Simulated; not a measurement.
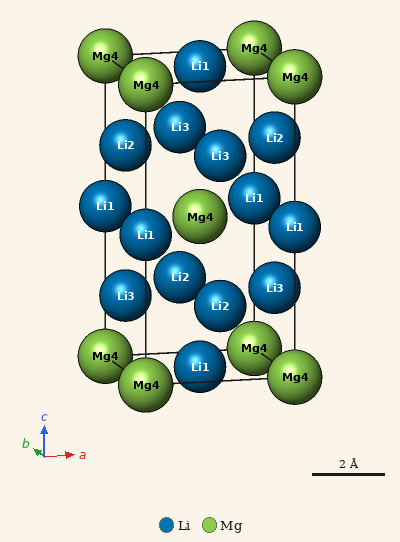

Fig. 1: The structure as given in the input (spheres-only view of the cell 2 times as large as that of the calculation, set on its symmetry axes, seen slightly off an axis; atoms are numbered from 1 in the order of the input).

Run report: Li$_{3}$Mg, single-point calculation

System: Li$_{3}$Mg (4 atoms in the cell).
Method: DFT r2SCAN, scalar-relativistic, plane waves, PAW, no spin polarisation.

The structure derives from a Materials Project entry. Figures and captions count atoms from 1; the log counts them from 0 in places.

The input:
```yaml
crystal:
  lattice:
    - [-2.15793121, 2.15793121, 4.27820206]
    - [2.15793121, -2.15793121, 4.27820206]
    - [2.15793121, 2.15793121, -4.27820206]
  atoms:
    - { symbol: Li, position: [0.5, 0.5, 0.0] }
    - { symbol: Li, position: [0.25, 0.75, 0.5] }
    - { symbol: Li, position: [0.75, 0.25, 0.5] }
    - { symbol: Mg, position: [0.0, 0.0, 0.0] }
basis:
  ecutwfc: 500
  fft_grid_basis: typed
kpoints:
  mp_grid: { grid: [12, 12, 12] }
hamiltonian:
  xc: r2scan
scf:
  occupations: { method: gaussian, width: 0.05 }
output:
  forces: true
  stress: true
  eigenvalues: true
  bader: true
  write_density: true
  volumetric_format: npy
```

Machine: 1 thread of Intel Xeon (Sapphire Rapids), 64 GiB of memory available, shared host.

Launched with:
```bash
dft run input.yaml --threads 1 --pin off --max-ram 2560MiB --backend cpu --events-out ev --progress --plain --runs-dir out
```

What the program printed:
```
Engine: dft, x86_64-unknown-linux-gnu
Pseudopotentials: kind: paw
Pseudopotential: Li, paw, valence charge 3, recommended cutoff 500 eV (meta_gga), Li.paw
Pseudopotential: Mg, paw, valence charge 10, recommended cutoff 500 eV (meta_gga), Mg.paw
Functional definition: r2SCAN
  parameter k0 = 0.174
  parameter k1 = 0.065
  parameter a1 = 4.9479
  exchange = r2scan_x(k0 = k0, k1 = k1, a1 = a1)
  correlation = r2scan_c
Crystal: 4 atoms, lattice volume = 79.689 Å³
Basis set: ecut = 500 eV, 2039 PW (Γ), exchange–correlation on 160×160×160 points (64 copies of the dense FFT grid, shifted against one another)
Bands: 14, of which v1, the nominal top of the filled ones, is band 10 counted from 1 (9 counted from 0)
Symmetry: 16 space group operations
Space group: I4/mmm (ITA 139), of the structure as read, at distance tolerance 4.3e-5 Å
k-points: 163 of 1728
Non-local potential: Li, projectors of the file, l = 0: 3, l = 1: 2, l = 2: 1
Non-local potential: Mg, projectors of the file, l = 0: 3, l = 1: 2, l = 2: 1
PAW form: soft (Blöchl's): semilocal exchange-correlation on the pseudo side does not see the compensation charge
PAW frozen core: Mg, regenerated for the run's functional (the file was generated under x = pbe(κ = 0.804, μ = 0.2195149727645171), c = pbe(β = 0.06672455060314922))
PAW one-centre angular grid: Li, 302 points (default); XC on 327 of its mesh's 2665 points in the sphere
PAW one-centre angular grid: Mg, 302 points (default); XC on 224 Gauss nodes
Initial density: superposition of atomic densities (neutral atoms: chi_scale 0, normalization atom), corrected by the library's trained network
Initial wavefunctions: pseudopotential atomic-orbital guess
Functional: x = r2scan, c = r2scan; τ floored in thin density (d = 2e-4 eV/Å³)
SCF iter   1: F=—  HF=-2541.886874 eV  |F-HF|=—  |Δ(HF+E_count)|=         —  Δρ=4.41e-3  dr2=5.07e-3  dr2_τ=1.67e-3  ethr=1.77e-3  ⟨swp⟩=5.1  Hψ=11556  notcnv=0
preconditioner: auto → Kerker (q_TF=auto, 2.148 Å⁻¹)  [metal: Δε(μ)=0.006 eV  Ē_g=5.154 eV  σ=0.050 eV  W_gap=0.07  n_scr=14 (ndim 8)  ℏωp=9.3 eV  f_vac=0.000  D(μ)=1.61/eV (n_scr^D=10)]
SCF iter   2: F=—  HF=-2541.889426 eV  |F-HF|=—  |Δ(HF+E_count)|=   2.55e-3  Δρ=1.89e-3  dr2=1.48e-3  dr2_τ=4.85e-5  ethr=2.67e-5  ⟨swp⟩=2.0  Hψ=5791  notcnv=0  defer=77
SCF iter   3: F=—  HF=-2541.889472 eV  |F-HF|=—  |Δ(HF+E_count)|=   4.63e-5  Δρ=4.83e-4  dr2=2.89e-4  dr2_τ=5.12e-6  ethr=7.76e-6  ⟨swp⟩=2.0  Hψ=3868  notcnv=0  defer=77
SCF iter   4: F=—  HF=-2541.889506 eV  |F-HF|=—  |Δ(HF+E_count)|=   3.40e-5  Δρ=1.28e-4  dr2=3.86e-5  dr2_τ=6.45e-8  ethr=1.52e-6  ⟨swp⟩=1.5  Hψ=2397  notcnv=0  defer=77
SCF iter   5: F=—  HF=-2541.889495 eV  |F-HF|=—  |Δ(HF+E_count)|=   1.06e-5  Δρ=3.38e-5  dr2=9.22e-7  dr2_τ=3.05e-8  ethr=2.03e-7  ⟨swp⟩=2.0  Hψ=2612  notcnv=0  defer=77
SCF iter   6: F=-2541.889496 eV  HF=-2541.889496 eV  |F-HF|=2.84e-8  |Δ(HF+E_count)|=   3.12e-7  Δρ=6.14e-6  dr2=6.23e-8  dr2_τ=2.20e-10  ethr=5.26e-10  ⟨swp⟩=4.7  Hψ=9882  notcnv=0
SCF 1 converged in 6 iterations: F = -2541.889496 eV  dr2 = 6.23e-8
  greatest PAW one-centre occupation: 1.000 electrons in one spin orbital (limit 2), on the Mg atom at site 3 (counted from 0), in its partial waves of l = 0
```

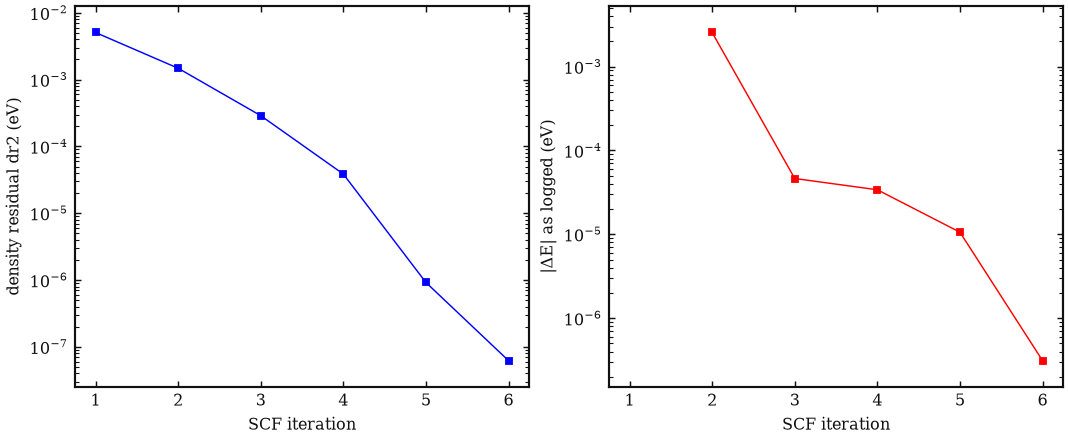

Fig. 2: Convergence of the self-consistent field: density residual dr2 and size of the energy change against the SCF iteration. The residual falls at every step.

```
SCF converged after 6 iterations
Free energy (F): -2541.889496 eV
Harris-Foulkes:  -2541.889496 eV  (|F-HF|=2.84e-8)
Internal energy: -2541.887490 eV  (E = F + TS)
E sigma→0 (E₀):  -2541.888493 eV
Entropy (-TS):   -0.002006 eV (-0.501 meV/atom)
Fermi energy:    2.417974 eV
--- Per-component energies (eV) ---
  E_band       = -672.549232
  E_kinetic    = 138.400512
  E_local      = -2210.090046  (includes V_loc(G=0)·N_el)
  E_nonlocal   = -3.745511
  E_hartree    = 784.436351
  E_xc         = -55.489080
  E_vxc        = -79.832590  (∫ρ·V_xc dr)
  E_paw        = -361.856955  (= ΣΔE_a)
  E_vpaw       = -91.184149  (= ΣTr[D̂ρ^β])
  E_aug_tail   = -0.000295  (compensation charges beyond the density's cutoff)
  E_vtau       = 5.027711  (kinetic-family band-sum trace: ∫τ·v_τ [+ j·A + Jᵃ·Aᵃ] dr)
  E_ewald      = -833.516257
  E_core_change = -0.026208  (= ΣΔE_core)
  E_smearing   = -0.002006  (= −TS)
  E_closure    = -0.000000  (closes the sum)
  Σ components = -2541.889496   (vs F -2541.889496, Δ=0.00e0)
--- Forces (eV/Å), atoms counted from 1 ---
  atom   1  Li     0.00000000    -0.00000000    -0.00000000
  atom   2  Li     0.00000000    -0.00000000     0.00000000
  atom   3  Li     0.00000000    -0.00000000     0.00000000
  atom   4  Mg     0.00000000     0.00000000     0.00000000
  max |Σ_I F_I| component: 6.94e-18 eV/Å
--- Stress (GPa, compression-positive) ---
        0.512488       0.000000      -0.000000
        0.000000       0.512488       0.000000
        0.000000      -0.000000       0.665369
  P = ⅓ Tr σ = 0.5634 GPa (5.634 kbar)
--- Band table (eV; the first three rows and the last of 163) ---
  k-point 0: bands = ["-76.4776", "-45.4200", "-45.3795", "-45.3686", "-41.5758", "-41.5758", "-41.5738", "-2.6500", "3.7934", "5.7413", "5.7413", "5.8528", "5.8528", "6.2075"]
  k-point 1: bands = ["-76.4776", "-45.4198", "-45.3793", "-45.3691", "-41.5758", "-41.5758", "-41.5738", "-2.5512", "3.9010", "4.6859", "5.0108", "5.5250", "5.7880", "6.5791"]
  k-point 2: bands = ["-76.4776", "-45.4192", "-45.3785", "-45.3703", "-41.5759", "-41.5759", "-41.5738", "-2.2548", "3.6560", "3.9180", "4.3320", "5.0759", "5.6235", "6.3132"]
  k-point 162: bands = ["-76.4776", "-45.4174", "-45.3821", "-45.3687", "-41.5758", "-41.5758", "-41.5738", "-1.3238", "-0.1738", "3.6823", "3.6823", "6.3982", "6.4735", "11.4855"]
--- Bader charges: 4 sites ---
  site symbol  charge [e]  shift [e]
     0     Li      0.8333     0.0002
     1     Li      0.8308     0.0003
     2     Li      0.8308     0.0003
     3     Mg     -2.4949     0.0008
  estimated error of the sums over rays = 5.2e-4 e
```

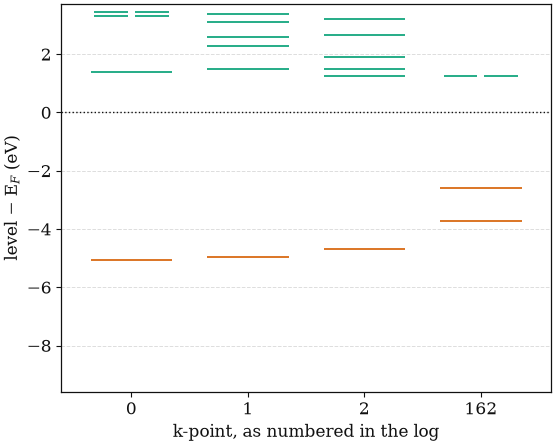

Fig. 3: Kohn–Sham levels near the Fermi level (dotted) at the few k-points that the log prints; levels within 0.02 eV of each other stand side by side. The system is metallic on the full mesh.

Key numbers:

| quantity | value |
| --- | --- |
| outcome | converged |
| space group (tolerance 0.01 Å) | I4/mmm (139) |
| electrons treated | 19 |
| free energy | −2541.8895 eV |
| Fermi energy | 2.418 eV |
| gap on the k-point mesh | none (metallic) |
| pressure | 0.56 GPa |
| largest force (length of the vector) | under 0.001 eV/Å |
| wall time | 62 s (CPU time 33 s; the host was busy) |
| peak memory | 0.88 GiB |
